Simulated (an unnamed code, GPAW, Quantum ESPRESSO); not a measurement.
# Monolayer T-CdI2: surface electronic structure, part 6 of 7

Aim: the bands that angle-resolved photoemission would see on monolayer T-CdI2, and the vacuum level.

unnamed code, Quantum ESPRESSO 7.5 and GPAW 26.7.0; DFT, PBEsol, plane-wave PAW, default files, scalar-relativistic (the session's first sound run).

So far, gap on the k-mesh (eV): step 3 (relaxing the atoms, PBEsol) 2.55; step 4 (layer-resolved bands, DOS and potential, PBEsol) 2.55; step 5 (with spin–orbit coupling, PBEsol spin-orbit) 2.24; step 6 (Quantum ESPRESSO: self-consistent run) 2.53.

### 10. GPAW, plane waves

This step: DFT, PBEsol, PAW datasets of GPAW, plane waves, scalar-relativistic (GPAW 26.7.0).

GPAW, with its own PAW datasets and plane waves, is a further check on the main run's cell.

run.py reads:

```python
import json
import numpy as np
from ase import Atoms
from ase.parallel import paropen
from gpaw import GPAW, PW, FermiDirac, Mixer, MixerDif, setup_paths

setup_paths.insert(0, '.')
atoms = Atoms(['I', 'Cd', 'I'],
              cell=[[4.295771, 0.0, 0.0], [-2.147886, 3.720247, 0.0], [0.0, 0.0, 18.425956]],
              scaled_positions=[[-0.0, 0.0, 0.590212], [0.333333, 0.666667, 0.5], [0.666667, 0.333333, 0.409788]],
              pbc=(True, True, True))
params = dict(mode=PW(420),
              xc='PBEsol',
              kpts={'size': (6, 6, 1), 'gamma': True},
              occupations=FermiDirac(0.02),
              nbands=-8,
              maxiter=200,
              txt='gs.txt',
              mixer=Mixer(0.05, 8, 80))
atoms.calc = calc = GPAW(**params)
atoms.get_potential_energy()
ef = calc.get_fermi_level()
nk, ns = len(calc.get_ibz_k_points()), calc.get_number_of_spins()
out = dict(free=atoms.get_potential_energy(force_consistent=True), ef=ef, nel=calc.get_number_of_electrons(), cell=atoms.cell[:], frac=atoms.get_scaled_positions(wrap=False),
           eig=[[calc.get_eigenvalues(k, s) for k in range(nk)] for s in range(ns)], forces=atoms.get_forces(apply_constraint=False))
out['v'] = calc.get_electrostatic_potential().mean(axis=(0, 1))
out['site_potential'] = calc.get_atomic_electrostatic_potentials()
dos = calc.dos(shift_fermi_level=False)
e = ef + np.arange(-30, 12, 0.05)
out['e'], out['dos'] = e - ef, dos.raw_dos(e, width=0.12)
kpts = [[0.333333, 0.333333, 0.0], [0.316667, 0.316667, 0.0], [0.3, 0.3, 0.0], [0.283333, 0.283333, 0.0], ..., [0.35, 0.3, 0.0]]  # list cut here
bands = calc.fixed_density(kpts=kpts, symmetry='off', txt='bands.txt', convergence={'bands': -2})
out['band_e'] = [[bands.get_eigenvalues(k, s) for k in range(len(kpts))] for s in range(ns)]
bands.write('bands.gpw', mode='all')
with paropen('out.json', 'w') as f:
    json.dump(out, f, default=lambda a: a.tolist())
```

Command:

```
gpaw-setup -f PBEsol I > setup.log
gpaw-setup -f PBEsol Cd > setup.log
OMP_NUM_THREADS=1 mpirun -n 8 gpaw python run.py > run.log
```

Numbers of over 12 decimals in the logs are rounded to 6 here.

The log of the run:

```text
__  _  _
 | _ |_)|_||  |
 |__||  | ||/\| - 26.7.0

units:  Angstrom and eV
cores:  8
OpenMP: True

Versions:

Paths:

Git-hashes:

OMP_NUM_THREADS: 1

Environment variables:
  GPAW_CPUPY:          False
  GPAW_DEBUG:          False
  GPAW_MPI_BACKEND:    cgpaw
  GPAW_MPI_OPTIONS:    None
  GPAW_NO_C_EXTENSION: False
  GPAW_NO_GPU_MPI:     False
  GPAW_TRACE:          False
  GPAW_USE_GPUS:       False

Input parameters:
  mode=PW(ecut=420.0),
  kpts=MonkhorstPack(size=(6, 6, 1), gamma=True),
  maxiter=200,
  mixer=Pulay(name='pulay', nmaxold=8, beta=0.05, weight=80, sigma=0.015, g_ss=None),
  nbands=-8,
  occupations=Occupations(name='fermi-dirac', width=0.02, fixmagmom=False),
  xc=XC(name='PBEsol')

Diagonalizing LCAO Hamiltonian
Converting LCAO to pw mode

       I
         Cd

             I

Atoms  # Å, Bohr magnetons
|   | symbol |         x |        y |         z |    initial magnetic moments |
|---|--------|-----------|----------|-----------|-----------------------------|
| 0 |      I |  0.000000 | 0.000000 | 10.875220 | ( 0.0000,  0.0000,  0.0000) |
| 1 |     Cd | -0.000002 | 2.480166 |  9.212978 | ( 0.0000,  0.0000,  0.0000) |
| 2 |      I |  2.147887 | 1.240081 |  7.550736 | ( 0.0000,  0.0000,  0.0000) |

Unit cell  # Å
| periodic |         x |        y |         z |   lengths |     angles |
|----------|-----------|----------|-----------|-----------|------------|
|      yes |  4.295771 | 0.000000 |  0.000000 |  4.295771 |  90.000000 |
|      yes | -2.147886 | 3.720247 |  0.000000 |  4.295771 |  90.000000 |
|      yes |  0.000000 | 0.000000 | 18.425956 | 18.425956 | 120.000005 |

Number of symmetries: 1
Symmetry operations  # r_c * U_cc + t_c -> r_c
|   | kind |            matrix            |
|---|------|------------------------------|
| 0 |  E   |  1, 0, 0,  0, 1, 0,  0, 0, 1 |

BZ-sampling:
  Number of BZ points: 36
  Number of IBZ points: 20

  Monkhorst-Pack size: [6, 6, 1]
  Monkhorst-Pack shift: [0.083333, 0.083333, 0.0]

K-points  # in reciprocal-cell coordinates
|     |                                coordinates |     weight |
|-----|--------------------------------------------|------------|
|   0 | (  0.00000000,   0.00000000,   0.00000000) | 0.02777778 |
|   1 | (  0.00000000,   0.16666667,   0.00000000) | 0.05555556 |
|   2 | (  0.00000000,   0.33333333,   0.00000000) | 0.05555556 |
|   3 | (  0.00000000,   0.50000000,   0.00000000) | 0.02777778 |
|   4 | (  0.16666667,  -0.33333333,   0.00000000) | 0.05555556 |
|   5 | (  0.16666667,  -0.16666667,   0.00000000) | 0.05555556 |
|   6 | (  0.16666667,   0.00000000,   0.00000000) | 0.05555556 |
|   7 | (  0.16666667,   0.16666667,   0.00000000) | 0.05555556 |
|   8 | (  0.16666667,   0.33333333,   0.00000000) | 0.05555556 |
|   9 | (  0.16666667,   0.50000000,   0.00000000) | 0.05555556 |
| ... |                                            |            |
|  19 | (  0.50000000,   0.50000000,   0.00000000) | 0.02777778 |

Plane wave coefficients: 5811
Cutoff: 420.0 eV

Spin-components: 1 (collinear spins)
Bands:           21
Projectors:      16
Spin-degeneracy: 2
Datatype:        complex128

  Storage: CPU
  Wave functions: 38_431_680 bytes (4_803_960 per core)
  Projectors: 42_091_840 bytes (5_261_480 per core)

Parallelization:
  kpt:    4
  domain: 2
  band:   1

Density:
  Valence electrons: 26.0
  Components: 1
  Grid points: [21 21 90]
  Charge: 0.0  # |e|

Potential:
  Grid points: [21 21 90]

species:
  I:
    name:    Iodine
    Z:       53.0
    valence: 7
    core:    46
    charge:  0.0  # [|e|]
    compensation charges:
      type: gauss
      rc: 0.37  # [Å]
      lmax: 2
    cutoffs:
      filter: 2.06  # [Å]
      core: 2.90  # [Å]
    projectors
    | kind |    occ | energy [eV] | rcut [Å] |
    |------|--------|-------------|----------|
    |   5s |  2.000 |     -17.423 |    1.164 |
    |   5p |  5.000 |      -7.100 |    1.164 |
    |    s |        |       9.788 |    1.164 |
    |    p |        |      20.112 |    1.164 |
    |    d |        |       0.000 |    1.164 |

    Using partial waves for I as LCAO basis

  Cd:
    name:    Cadmium
    Z:       48.0
    valence: 12
    core:    36
    charge:  0.0  # [|e|]
    compensation charges:
      type: gauss
      rc: 0.38  # [Å]
      lmax: 2
    cutoffs:
      filter: 2.12  # [Å]
      core: 2.62  # [Å]
    projectors
    | kind |    occ | energy [eV] | rcut [Å] |
    |------|--------|-------------|----------|
    |   5s |  2.000 |      -5.696 |    1.191 |
    |   5p |  0.000 |      -1.145 |    1.228 |
    |   4d | 10.000 |     -11.735 |    1.164 |
    |    s |        |      21.516 |    1.191 |
    |    p |        |      26.066 |    1.228 |
    |    d |        |      15.476 |    1.164 |

    Using partial waves for Cd as LCAO basis

Reference energy: -539022.310916  # eV

eigensolver:
  PPCG
  Converge bands: occupied
  niter=2

density mixing:
  Pulay-Mixer
  Linear mixing parameters: 0.05
  Old densities: 8
  Fourier metric: weight=80, sigma=0.015

occupation numbers:
  Fermi-Dirac:
    width: 0.0200  # eV

poisson solver:
  ecut: 3360.0  # eV

xc functional:
  name: PBEsol with 2 nearest neighbor stencil

convergence criteria:
- Maximum [total energy] change in last 3 cyles: 0.0005 eV / valence electron
- Maximum integral of absolute [dens]ity change: 0.0001 electrons / valence electron
- Maximum integral of absolute [eigenst]ate change: 4e-08 eV^2 / valence electron
maximum number of iterations: 200

SCF iterations
|iter     |      energy | eigst |  dens |
|---------|-------------|-------|-------|
|iter:   1|   -6.746291 | -0.88 |       |
|iter:   2|   -6.671283 | -2.60 | -1.34 |
|iter:   3|   -6.448688 | -1.81 | -1.38 |
|iter:   4|   -6.432877 | -3.53 | -1.57 |
|iter:   5|   -6.423175 | -3.40 | -1.70 |
|iter:   6|   -6.420735c| -4.17 | -2.10 |
|iter:   7|   -6.420633c| -5.05 | -2.70 |
|iter:   8|   -6.420564c| -5.21 | -2.84 |
|iter:   9|   -6.420560c| -6.21 | -3.34 |
|iter:  10|   -6.420557c| -6.67 | -3.53 |
|iter:  11|   -6.420557c| -7.57c| -4.16c|

Converged in 11 steps
Energy contributions relative to reference atoms: (reference = -539022.310916)

Energy contributions:
  Kinetic:          19.404021
  Coulomb:         -17.592702
  Zero:              0.113315
  External:          0.000000
  Xc:               -8.345192
  Entropy:          -0.000000
  Spinorbit:         0.000000
  ----------------------------
  Free energy:      -6.420557
  Extrapolated:     -6.420557

dipole moment: (-10.168915, -18.478717, 0.000117)  # |e|*Ang

Fermi level: -1.283
Eigenvalues  # (at kpt = [0.000, 0.000, 0.000])
| band index |      eig [eV] | occ [0-2] |
|------------|---------------|-----------|
|          0 |       -15.032 |     2.000 |
|        ... |               |           |
|          5 |       -10.290 |     2.000 |
|          6 |       -10.290 |     2.000 |
|          7 |        -6.282 |     2.000 |
|          8 |        -3.796 |     2.000 |
|          9 |        -3.447 |     2.000 |
|         10 |        -3.447 |     2.000 |
|         11 |        -3.140 |     2.000 |
|         12 |        -3.140 |     2.000 |
|         13 |        -0.252 |     0.000 |
|         14 |         1.254 |     0.000 |
|         15 |         2.929 |     0.000 |
|         16 |         3.030 |     0.000 |
|         17 |         3.053 |     0.000 |
|         18 |         3.053 |     0.000 |
|         19 |         4.007 |     0.000 |
|         20 |         5.155 |     0.000 |

Gap: 2.550 eV
Transition (v -> c):
  (s=0, k=5, n=12, [0.17, -0.17, 0.00]) -> (s=0, k=19, n=13, [0.50, 0.50, 0.00])
Direct/indirect transitions are different
Direct gap: 2.695 eV
Transition at: (s=0, k=19, n=12, [0.50, 0.50, 0.00])

Forces  # eV/Ang
|        x |        y |        z |
|----------|----------|----------|
|  0.00000 | -0.00000 |  0.03423 |  # I    0
|  0.00001 | -0.00001 |  0.00001 |  # Cd   1
| -0.00001 |  0.00000 | -0.03419 |  # I    2

```

This step gave:

* free energy: -6.421 eV
* Fermi energy: -1.283 eV
* gap on the k-mesh: 2.550 eV
* ionisation potential, upper face: 6.429 eV
* upper vacuum level less the lowest empty level (Kohn–Sham affinity): 3.879 eV
* ionisation potential, lower face: 6.429 eV

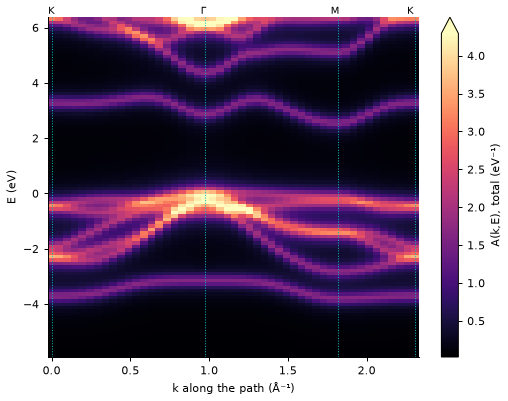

A(k,E), total over k along the path and E. Zero: valence-band maximum.

Peaks of A(k,E) at the labelled points: for each region the eleven nearest the zero at most, each over 6 % of that point's highest, and the highest may be left out; weight and spread sum the levels within three half widths or 0.3 eV, so near peaks share levels. Peaks of the spectral function, the first 40 of 49 rows:

```csv
point,weight on,E (eV),A (1/eV),weight near the peak,rms spread of levels (eV)
K,total,-3.72,1.689,1,0
K,total,-2.3,3.627,3,0.173
K,total,-0.46,3.259,2,0
K,total,3.28,1.628,1,0
K,top,-3.72,0.404,0.234,0
K,top,-2.3,1.13,0.99,0.179
K,top,-1.98,0.873,0.99,0.179
K,top,-0.46,1.113,0.684,0
K,top,3.28,0.439,0.269,0
K,middle,-3.72,0.562,0.341,0
K,middle,-2.3,0.819,0.558,0.123
K,middle,-0.46,0.531,0.324,0
K,middle,3.28,0.589,0.364,0
Γ,total,-3.16,1.636,1,0
Γ,total,-0.3,4.578,5,0.243
Γ,total,-0.06,4.382,4,0.153
Γ,total,2.88,1.674,1,0
Γ,total,4.38,1.716,1,0
Γ,total,6.14,6.037,4,0.051
Γ,top,-3.16,0.427,0.258,0
Γ,top,-0.3,1.705,1.835,0.235
Γ,top,-0.06,1.675,1.53,0.153
Γ,top,2.88,0.414,0.244,0
Γ,top,4.38,0.514,0.303,0
Γ,top,6.14,1.445,0.952,0.049
Γ,middle,-3.16,0.583,0.363,0
Γ,middle,-0.64,0.425,0.39,0.175
Γ,middle,-0.32,0.465,0.551,0.265
Γ,middle,2.88,0.496,0.303,0
Γ,middle,4.38,0.327,0.187,0
Γ,middle,6.18,1.569,0.995,0.024
M,total,-3.8,1.692,1,0
M,total,-2.84,1.74,1,0
M,total,-1.4,3.326,2,0.002
M,total,-0.24,2.709,2,0.096
M,total,2.54,1.638,1,0
M,total,5.12,1.696,1,0
M,top,-3.8,0.433,0.251,0
M,top,-2.84,0.56,0.325,0
M,top,-1.4,1.07,0.642,0.002
```

From the valence-band maximum. Planar mean, electrostatic potential against z:

```csv
z (Å),"planar mean, electrostatic potential (eV)"
0,6.43
2,6.43
4,6.43
6,5.92
8,-5.61
10,-1.06
12,4.62
14,6.42
16,6.43
18,6.43
```

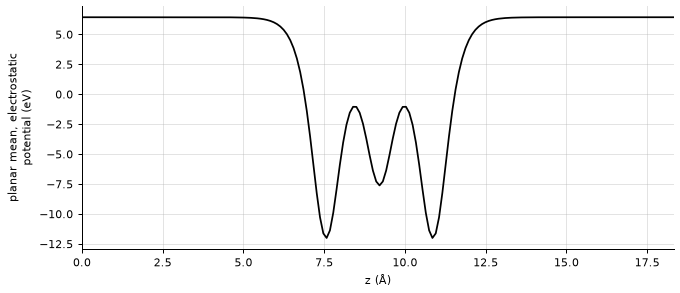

Planar mean, electrostatic potential against z.

The DOS has structure finer than the step of the table below, so its rows give means over 1 eV, whole bins alone (the curve runs from -13.2 to 6.74 eV). Peaks (eV: height): -11.3: 11.5, -7.2: 31.3, -1.4: 6.54, -0.6: 8.33, 5.8: 6.41, 6.3: 8.23.

DOS against E, zero at the valence-band maximum; means over each step:

```csv
E (eV),DOS (states/eV/cell)
-12,0.941
-11,3.06
-10,0
-9,0
-8,0.147
-7,9.85
-6,0
-5,0
-4,1.11
-3,1.61
-2,2.33
-1,3.81
0,3.13
1,0
2,0.0553
3,1.83
4,0.168
5,0.840
6,3.85
```

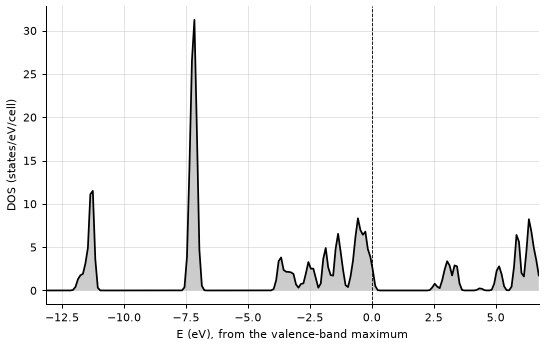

DOS against E.

Levels are drawn here with a half width of 0.2 eV, so heights of A(k,E) don't compare between steps with other widths.

(Part 6 of 7 ends here.)

[Logs are printed without paths, hosts, clocks, repeated set-up lines and the standing remarks that a program may print on its own settings, such as how far it seeks lower states.]

[Hosts, paths, dates, database ids (printed as entryN), source tags and the programs' standing remarks are cut or masked in the printed files.]

[Maps of the electrostatic potential energy from the unnamed code leave out the sawtooth potential of an applied field or a dipole correction, so their vacuum need not be flat; work functions include it.]
